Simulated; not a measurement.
# HgTe (Coloradoite, F-43m): from the cell to its phonons

Task: relax HgTe (Coloradoite, F-43m), then find its harmonic phonons.

Program: an electronic-structure code. Level of theory: DFT PBEsol, scalar-relativistic, plane waves, PAW. Results are calculated unless marked as measured.

The database entry behind the starting cell differs from later determinations by our own check (about 0.5 % short), so it need not match the best structure at ambient conditions.

## (1) The starting structure

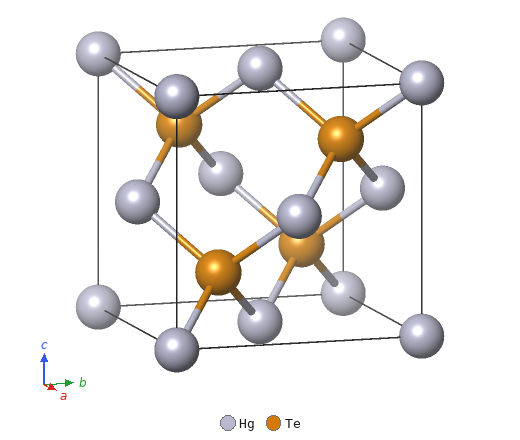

Start, viewed slightly off an axis; mercury light grey, tellurium orange. This picture shows the conventional cell, with its axes. Bonds to atoms that aren't drawn are left out. Some periodic images of atoms are drawn too.

## (2) Relaxation

The cell and atoms are relaxed, since residual forces and stress would shift the frequencies.

File input.yaml:

```yaml
crystal:
  lattice:
    - [0.0, 3.2145, 3.2145]
    - [3.2145, 0.0, 3.2145]
    - [3.2145, 3.2145, 0.0]
  atoms:
    - { symbol: Hg, position: [0.0, 0.0, 0.0] }
    - { symbol: Te, position: [0.25, 0.25, 0.25] }
kpoints:
  mp_grid: { grid: [14, 14, 14] }
hamiltonian:
  xc: pbesol
scf:
  occupations: { method: gaussian, width: 0.1 }
output:
  forces: true
  stress: true
  eigenvalues: true
  write_density: true
  write_potential: true
  elf: true
  volumetric_format: npy
relax:
  adjacent_minimum: "off"
  f_tol: 0.005
  max_steps: 80
  cell: { stress_tol: 0.05 }
```

On the command line:

```
$ dft run input.yaml --threads 4 --pin off --max-ram 8192MiB --backend cpu --events-out ev --progress --plain --runs-dir out
```

Numbers of over 12 decimals in the logs are rounded to 6 here.

The program printed:

```text
Engine: dft, x86_64-unknown-linux-gnu
Pseudopotentials: kind: paw
Pseudopotential: Hg, paw, valence charge 20, recommended cutoff 420 eV (normal), Hg.paw
Pseudopotential: Te, paw, valence charge 16, recommended cutoff 420 eV (normal), Te.paw
Functional definition: PBEsol
  exchange = pbesol_x
  correlation = pbesol_c
Crystal: 2 atoms, lattice volume = 66.431 Å³
Basis set: ecut = 420 eV, 1291 PW (Γ), exchange–correlation on 64×64×64 points (8 copies of the dense FFT grid, shifted against one another)
Bands: 22, of which v1, the nominal top of the filled ones, is band 18 counted from 1 (17 counted from 0)
Symmetry: 24 space group operations
Space group: F-43m (ITA 216), of the structure as read, at distance tolerance 4.1e-5 Å
k-points: 104 of 2744 (time reversal used)
Non-local potential: Hg, projectors of the file, l = 0: 3, l = 1: 2, l = 2: 2, l = 3: 1
Non-local potential: Te, projectors of the file, l = 0: 2, l = 1: 2, l = 2: 2, l = 3: 2
PAW form: soft (Blöchl's): semilocal exchange-correlation on the pseudo side does not see the compensation charge
PAW frozen core: Hg, regenerated for the run's functional, and the local potential with it (the file was generated under x = pbe(κ = 0.804, μ = 0.219515), c = pbe(β = 0.066725))
PAW frozen core: Te, regenerated for the run's functional, and the local potential with it (the file was generated under x = pbe(κ = 0.804, μ = 0.219515), c = pbe(β = 0.066725))
PAW one-centre angular grid: Hg, 590 points (default); XC on 64 Gauss nodes
PAW one-centre angular grid: Te, 590 points (default); XC on 64 Gauss nodes
Initial density: superposition of atomic densities (neutral atoms: chi_scale 0, normalization atom), corrected by the library's trained network
Initial wavefunctions: pseudopotential atomic-orbital guess
Functional: x = pbesol(κ = 0.804, μ = 0.123457), c = pbesol(β = 0.046)
SCF iter   1: F=—  HF=-20569.804560 eV  |F-HF|=—  |Δ(HF+E_count)|=         —  Δρ=2.76e-3  dr2=7.90e-3  ethr=1.77e-3  ⟨swp⟩=5.9  Hψ=10736  notcnv=0
preconditioner: auto → none  [insulator: Δε(μ)=0.347 eV  Ē_g=10.613 eV  σ=0.100 eV  W_gap=0.85  n_scr=14 (ndim 8)  ℏωp=19.3 eV  f_vac=0.179  D(μ)=0.02/eV (n_scr^D=0)  ε∞_Penn≈4.3]
SCF iter   2: F=—  HF=-20569.802222 eV  |F-HF|=—  |Δ(HF+E_count)|=   2.34e-3  Δρ=8.44e-4  dr2=3.05e-4  ethr=2.20e-5  ⟨swp⟩=3.0  Hψ=4717  notcnv=0
SCF iter   3: F=—  HF=-20569.802430 eV  |F-HF|=—  |Δ(HF+E_count)|=   2.09e-4  Δρ=4.03e-4  dr2=6.59e-5  ethr=8.46e-7  ⟨swp⟩=2.1  Hψ=2953  notcnv=0
SCF iter   4: F=—  HF=-20569.802504 eV  |F-HF|=—  |Δ(HF+E_count)|=   7.38e-5  Δρ=1.63e-4  dr2=2.21e-5  ethr=1.83e-7  ⟨swp⟩=2.0  Hψ=3283  notcnv=0
SCF iter   5: F=—  HF=-20569.802501 eV  |F-HF|=—  |Δ(HF+E_count)|=   3.17e-6  Δρ=2.11e-5  dr2=1.81e-7  ethr=6.14e-8  ⟨swp⟩=2.0  Hψ=3121  notcnv=0
SCF iter   6: F=-20569.802501 eV  HF=-20569.802501 eV  |F-HF|=3.27e-11  |Δ(HF+E_count)|=   3.38e-7  Δρ=4.09e-6  dr2=9.08e-9  ethr=2.78e-10  ⟨swp⟩=11.8  Hψ=16894  notcnv=0
SCF 1 converged in 6 iterations: F = -20569.802501 eV  dr2 = 9.08e-9
  greatest PAW one-centre occupation: 1.000 electrons in one spin orbital (limit 2), on the Hg atom at site 0 (counted from 0), in its partial waves of l = 0
relax step   1: F+E_penalty+E_count = -20569.80250127 eV  Δ(F+E_penalty+E_count) = +0.000e0 eV  max|allowed force component| = 6.823e-17 eV/Å  Δτ_max = 0.0000 Å  P = +1.727 GPa  Ω = 66.431 Å³  (6 SCF iters, dr2 threshold 1.00e-7 eV, accepted)
Crystal: 2 atoms, lattice volume = 70.555 Å³
Basis set: ecut = 420 eV, 1411 PW (Γ), exchange–correlation on 64×64×64 points (8 copies of the dense FFT grid, shifted against one another)
Initial density: handed on by an earlier stage of this run
Initial wavefunctions: those handed on with the density
iter 1 solved again at ethr=9.80e-6 eV; its pass at ethr=3.10e-3 eV (dr2=3.53e-3 eV) is discarded
SCF iter   1: F=—  HF=-20569.811341 eV  |F-HF|=—  |Δ(HF+E_count)|=         —  Δρ=2.02e-3  dr2=4.06e-3  ethr=9.80e-6  ⟨swp⟩=2.0  Hψ=13612  notcnv=0
preconditioner: auto → none  [insulator: Δε(μ)=0.297 eV  Ē_g=10.373 eV  σ=0.100 eV  W_gap=0.87  n_scr=14 (ndim 8)  ℏωp=18.8 eV  f_vac=0.189  D(μ)=0.02/eV (n_scr^D=0)  ε∞_Penn≈4.3]
SCF iter   2: F=—  HF=-20569.810370 eV  |F-HF|=—  |Δ(HF+E_count)|=   9.71e-4  Δρ=9.20e-4  dr2=6.38e-4  ethr=9.80e-6  ⟨swp⟩=2.0  Hψ=3121  notcnv=0
SCF iter   3: F=—  HF=-20569.810195 eV  |F-HF|=—  |Δ(HF+E_count)|=   1.74e-4  Δρ=3.36e-4  dr2=5.42e-5  ethr=1.77e-6  ⟨swp⟩=2.0  Hψ=3121  notcnv=0
SCF iter   4: F=—  HF=-20569.810209 eV  |F-HF|=—  |Δ(HF+E_count)|=   1.37e-5  Δρ=3.11e-5  dr2=4.14e-7  ethr=1.50e-7  ⟨swp⟩=2.1  Hψ=3232  notcnv=0
SCF iter   5: F=-20569.810209 eV  HF=-20569.810209 eV  |F-HF|=1.32e-8  |Δ(HF+E_count)|=   5.22e-7  Δρ=6.72e-6  dr2=2.93e-8  ethr=5.56e-10  ⟨swp⟩=11.3  Hψ=17491  notcnv=0
SCF 2 converged in 5 iterations: F = -20569.810209 eV  dr2 = 2.93e-8
relax step   2: F+E_penalty+E_count = -20569.81020949 eV  Δ(F+E_penalty+E_count) = -7.708e-3 eV  max|allowed force component| = 3.469e-17 eV/Å  Δτ_max = 0.0000 Å  P = -0.904 GPa  Ω = 70.555 Å³  energy of the carried Pulay correction = -7.973e-4 eV  (5 SCF iters, dr2 threshold 2.00e-7 eV, accepted)
Crystal: 2 atoms, lattice volume = 69.081 Å³
Basis set: ecut = 420 eV, 1363 PW (Γ), exchange–correlation on 64×64×64 points (8 copies of the dense FFT grid, shifted against one another)
iter 1 solved again at ethr=1.23e-6 eV; its pass at ethr=3.10e-3 eV (dr2=4.43e-4 eV) is discarded
SCF iter   1: F=—  HF=-20569.815194 eV  |F-HF|=—  |Δ(HF+E_count)|=         —  Δρ=6.87e-4  dr2=4.46e-4  ethr=1.23e-6  ⟨swp⟩=2.9  Hψ=13470  notcnv=0
preconditioner: auto → none  [insulator: Δε(μ)=0.319 eV  Ē_g=10.423 eV  σ=0.100 eV  W_gap=0.87  n_scr=14 (ndim 8)  ℏωp=19.0 eV  f_vac=0.183  D(μ)=0.02/eV (n_scr^D=0)  ε∞_Penn≈4.3]
SCF iter   2: F=—  HF=-20569.815086 eV  |F-HF|=—  |Δ(HF+E_count)|=   1.08e-4  Δρ=3.06e-4  dr2=6.83e-5  ethr=1.23e-6  ⟨swp⟩=2.0  Hψ=3122  notcnv=0
SCF iter   3: F=—  HF=-20569.815067 eV  |F-HF|=—  |Δ(HF+E_count)|=   1.93e-5  Δρ=1.12e-4  dr2=5.75e-6  ethr=1.90e-7  ⟨swp⟩=2.0  Hψ=3141  notcnv=0
SCF iter   4: F=-20569.815068 eV  HF=-20569.815068 eV  |F-HF|=4.03e-8  |Δ(HF+E_count)|=   7.95e-7  Δρ=1.12e-5  dr2=4.97e-8  ethr=5.56e-10  ⟨swp⟩=8.9  Hψ=17606  notcnv=0
SCF 3 converged in 4 iterations: F = -20569.815068 eV  dr2 = 4.97e-8
relax step   3: F+E_penalty+E_count = -20569.81506800 eV  Δ(F+E_penalty+E_count) = -4.859e-3 eV  max|allowed force component| = 2.776e-17 eV/Å  Δτ_max = 0.0000 Å  P = -0.074 GPa  Ω = 69.081 Å³  energy of the carried Pulay correction = -5.180e-4 eV  (4 SCF iters, dr2 threshold 2.00e-7 eV, accepted)
[...]
relax step   4: F+E_penalty+E_count = -20569.81512049 eV  Δ(F+E_penalty+E_count) = -5.249e-5 eV  max|allowed force component| = 4.337e-17 eV/Å  Δτ_max = 0.0000 Å  P = +0.004 GPa  Ω = 68.954 Å³  energy of the carried Pulay correction = -4.935e-4 eV  (4 SCF iters, dr2 threshold 1.35e-8 eV, accepted)
Initial wavefunctions: pseudopotential atomic-orbital guess (no wavefunctions were taken with the density)
iter 1 solved again at ethr=1.11e-7 eV; its pass at ethr=3.10e-3 eV (dr2=4.01e-5 eV) is discarded
SCF iter   1: F=—  HF=-20569.814296 eV  |F-HF|=—  |Δ(HF+E_count)|=         —  Δρ=3.16e-4  dr2=2.13e-6  ethr=1.11e-7  ⟨swp⟩=4.0  Hψ=16916  notcnv=0
preconditioner: auto → none  [insulator: Δε(μ)=0.320 eV  Ē_g=10.445 eV  σ=0.100 eV  W_gap=0.87  n_scr=14 (ndim 8)  ℏωp=19.0 eV  f_vac=0.184  D(μ)=0.02/eV (n_scr^D=0)  ε∞_Penn≈4.3]
SCF iter   2: F=—  HF=-20569.815285 eV  |F-HF|=—  |Δ(HF+E_count)|=   9.88e-4  Δρ=1.57e-4  dr2=4.67e-7  ethr=5.92e-9  ⟨swp⟩=2.4  Hψ=3262  notcnv=0
SCF iter   3: F=—  HF=-20569.815572 eV  |F-HF|=—  |Δ(HF+E_count)|=   2.87e-4  Δρ=3.35e-5  dr2=4.90e-8  ethr=1.30e-9  ⟨swp⟩=2.1  Hψ=3751  notcnv=0
SCF iter   4: F=—  HF=-20569.815584 eV  |F-HF|=—  |Δ(HF+E_count)|=   1.21e-5  Δρ=7.45e-6  dr2=6.57e-9  ethr=1.36e-10  ⟨swp⟩=2.0  Hψ=3746  notcnv=0
SCF iter   5: F=—  HF=-20569.815584 eV  |F-HF|=—  |Δ(HF+E_count)|=   5.90e-7  Δρ=1.37e-6  dr2=1.02e-9  ethr=1.82e-11  ⟨swp⟩=2.0  Hψ=3226  notcnv=0
SCF iter   6: F=—  HF=-20569.815584 eV  |F-HF|=—  |Δ(HF+E_count)|=   7.93e-9  Δρ=2.39e-7  dr2=3.37e-11  ethr=2.84e-12  ⟨swp⟩=2.0  Hψ=3345  notcnv=0
SCF iter   7: F=-20569.815584 eV  HF=-20569.815584 eV  |F-HF|=1.09e-11  |Δ(HF+E_count)|=  1.93e-10  Δρ=3.07e-8  dr2=8.19e-13  ethr=1.00e-12  ⟨swp⟩=6.5  Hψ=10249  notcnv=0
SCF 5 converged in 7 iterations: F = -20569.815584 eV  dr2 = 8.19e-13
relax step   5: F+E_penalty+E_count = -20569.81558430 eV  Δ(F+E_penalty+E_count) = -4.638e-4 eV  max|allowed force component| = 4.539e-17 eV/Å  Δτ_max = 0.0000 Å  P = -0.001 GPa  Ω = 68.954 Å³  stress off target by 6.89e-4 GPa  SCF on the basis re-selected at this cell (its energy is not comparable with the rows above)  (7 SCF iters)
basis re-selected at this cell: Δ(F+E_penalty+E_count) = -4.638e-4 eV, ΔP = -0.004 GPa vs the last step (what re-selecting the basis moved, of the pressure what is left beyond the Pulay correction that the steps carried, after the strain that the cell walked since its last selection, with what the two solves' SCF thresholds leave and, on support functions, any second-order correction that the steps lacked; it is no m [...]
SCF converged after 7 iterations
Free energy (F): -20569.815584 eV
Harris-Foulkes:  -20569.815584 eV  (|F-HF|=1.09e-11)
Internal energy: -20569.815476 eV  (E = F + TS)
E sigma→0 (E₀):  -20569.815530 eV
Entropy (-TS):   -0.000108 eV (-0.054 meV/atom)
Fermi energy:    8.328189 eV
--- Per-component energies (eV) ---
  E_band       = -785.346195
  E_kinetic    = 784.156523
  E_local      = -4853.976663  (includes V_loc(G=0)·N_el)
  E_nonlocal   = -231.611948
  E_hartree    = 2352.417190
  E_xc         = -341.855812
  E_vxc        = -365.276635  (∫ρ·V_xc dr)
  E_paw        = -14385.277161  (= ΣΔE_a)
  E_vpaw       = -823.472608  (= ΣTr[D̂ρ^β])
  E_aug_tail   = 0.000716  (compensation charges beyond the density's cutoff)
  E_ewald      = -3894.371787
  E_core_change = 0.703466  (= ΣΔE_core)
  E_smearing   = -0.000108  (= −TS)
  E_closure    = 0.000000  (closes the sum)
  Σ components = -20569.815584   (vs F -20569.815584, Δ=0.00e0)
--- Forces (eV/Å), atoms counted from 1 ---
  atom   1  Hg    -0.00000000    -0.00000000    -0.00000000
  atom   2  Te     0.00000000     0.00000000     0.00000000
  max |Σ_I F_I| component: 6.19e-17 eV/Å
--- Stress (GPa, compression-positive) ---
       -0.000689       0.000000       0.000000
        0.000000      -0.000689       0.000000
        0.000000       0.000000      -0.000689
  P = ⅓ Tr σ = -0.0007 GPa (-0.007 kbar)
--- Band table (eV; the first three rows and the last of 104) ---
  k-point 0: bands = [... 14 lower, 1.5419, 7.4018, 8.2497, 8.2497, 8.2497, 12.4882, 12.4882, 12.4882]
  k-point 1: bands = [... 14 lower, 1.5411, 6.9436, 8.1910, 8.1910, 8.5695, 12.3920, 12.5685, 12.5685]
  k-point 2: bands = [... 14 lower, 1.5395, 6.1591, 8.0361, 8.0361, 8.9215, 12.3944, 12.7724, 12.7724]
  k-point 103: bands = [... 14 lower, 2.1163, 2.8321, 5.6860, 5.7804, 11.2203, 12.4915, 13.8219, 14.4582]
--- Relaxed structure (4 steps of the walk, 4 accepted, 1 SCFs on fresh bases) ---
  F+E_penalty+E_count = -20569.81558430 eV   max|allowed force component| = 4.539e-17 eV/Å   (the final SCF, on the basis selected at the relaxed cell)
  cell:  # Å, volume = 68.9537 Å³
    - [0, 3.254686, 3.254686]
    - [3.254686, 0, 3.254686]
    - [3.254686, 3.254686, 0]
  atoms:
    - { symbol: Hg, position: [0, 0, 0] }
    - { symbol: Te, position: [0.250000, 0.250000, 0.250000] }
```

Run time: 11 s. Hardware: 4 threads of AMD EPYC 9B14 (Zen 4), shared host; peak memory 0.56 GiB; 43 s of CPU time.

Step by step:

```
step  energy less that of the first step (eV)  largest force component (eV/Å)  pressure (GPa)  volume (Å³)
   1                                   0.0000                          0.0000            1.73        66.43
   2                                  -0.0077                          0.0000           -0.90        70.55
   3                                  -0.0126                          0.0000           -0.07        69.08
   4                                  -0.0126                          0.0000            0.00        68.95
  5*                                  -0.0131                          0.0000            0.00        68.95
```

Relaxation steps marked * repeat the geometry before them on a plane-wave basis chosen anew for their cell, so energy and pressure can jump there.

Forces are held to the 24 operations that the run works with; a distortion that breaks them can't arise in this run.

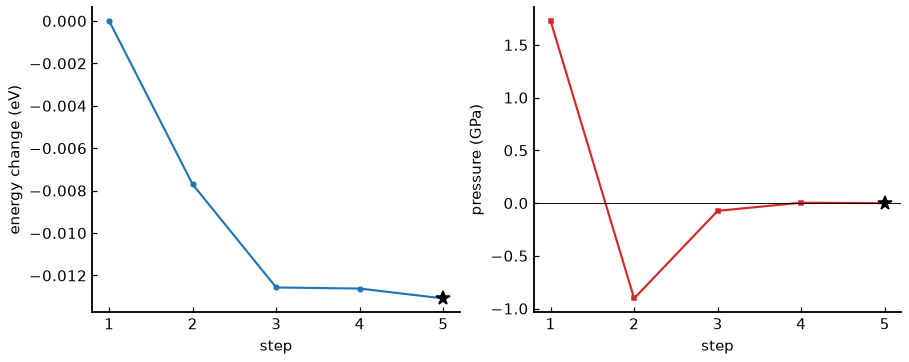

Energy and pressure along the relaxation. Stars mark steps on a basis chosen anew.

| conventional cell, symmetrised | before | after | change |
| --- | --- | --- | --- |
| a (Å) | 6.429 | 6.509 | +1.3 % |
| b (Å) | 6.429 | 6.509 | +1.3 % |
| c (Å) | 6.429 | 6.509 | +1.3 % |
| volume (Å³/atom) | 33.22 | 34.48 | +3.8 % |

The relaxed structure:

```cif
data_structure
_symmetry_space_group_name_H-M 'P 1'
_symmetry_Int_Tables_number 1
_cell_length_a 4.6028
_cell_length_b 4.6028
_cell_length_c 4.6028
_cell_angle_alpha 60.000
_cell_angle_beta 60.000
_cell_angle_gamma 60.000
_cell_volume 68.95
loop_
_atom_site_label
_atom_site_type_symbol
_atom_site_fract_x
_atom_site_fract_y
_atom_site_fract_z
_atom_site_occupancy
Hg1 Hg 0.00000 0.00000 0.00000 1
Te2 Te 0.25000 0.25000 0.25000 1
```

This step gave:

* pressure: -6.89e-4 GPa
* volume per atom: 34.48 Å³
* gap on the k-mesh: 0 eV

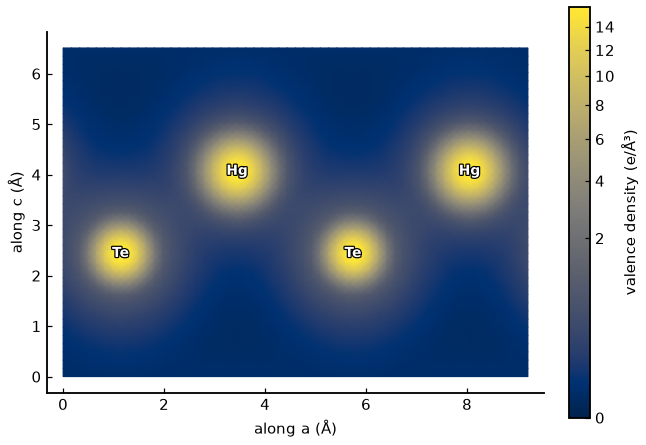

Valence density in the ac plane of a cell with a along [110], b along [-110] and c along [001] of the cube at fractional y = 0.000, with atoms of Hg and Te within 0.2 Å of it. It is the smooth field of the valence electrons, not physical close to the nuclei. The map starts off the cell's origin, so that atoms lie inside it. The colour scale is stretched toward low values.

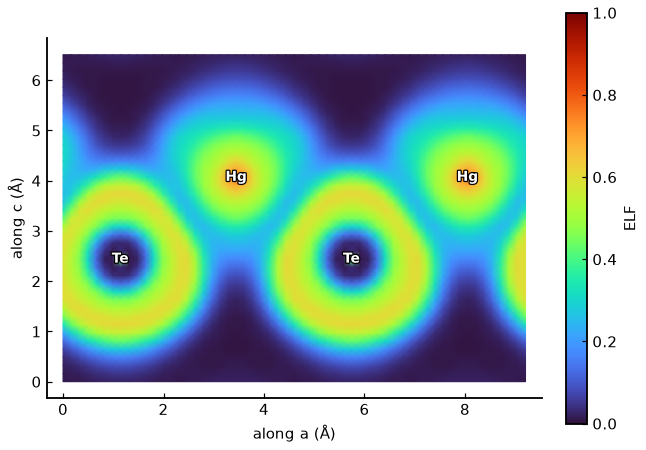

ELF in the ac plane of a cell with a along [110], b along [-110] and c along [001] of the cube at fractional y = 0.000, with atoms of Hg and Te within 0.2 Å of it. It is the smooth field of the valence electrons, not physical close to the nuclei. The map starts off the cell's origin, so that atoms lie inside it.

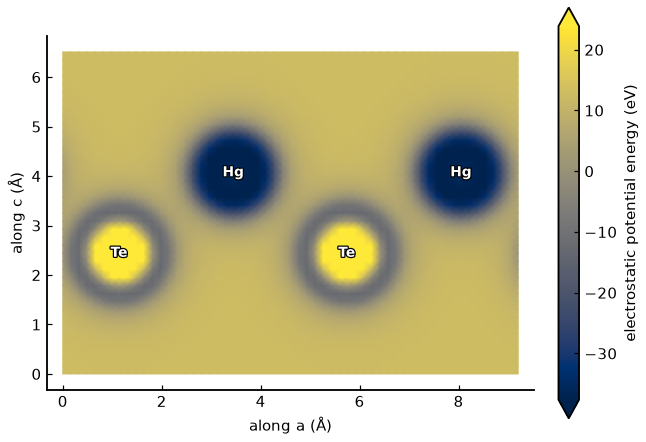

Electrostatic potential energy in the ac plane of a cell with a along [110], b along [-110] and c along [001] of the cube at fractional y = 0.000, with atoms of Hg and Te within 0.2 Å of it. With pseudopotentials it is smooth inside the atoms' cores, unlike the true potential. The map starts off the cell's origin, so that atoms lie inside it.

In this step the volume went from 33.22 to 34.48 Å³/atom.

(Continued in part 2 of 2.)

[Logs are printed without paths, hosts, clocks, repeated set-up lines and the standing remarks that a program may print on its own settings, such as how far it seeks lower states.]

[Hosts, paths, dates, database ids (printed as entryN), source tags and the programs' standing remarks are cut or masked in the printed files.]
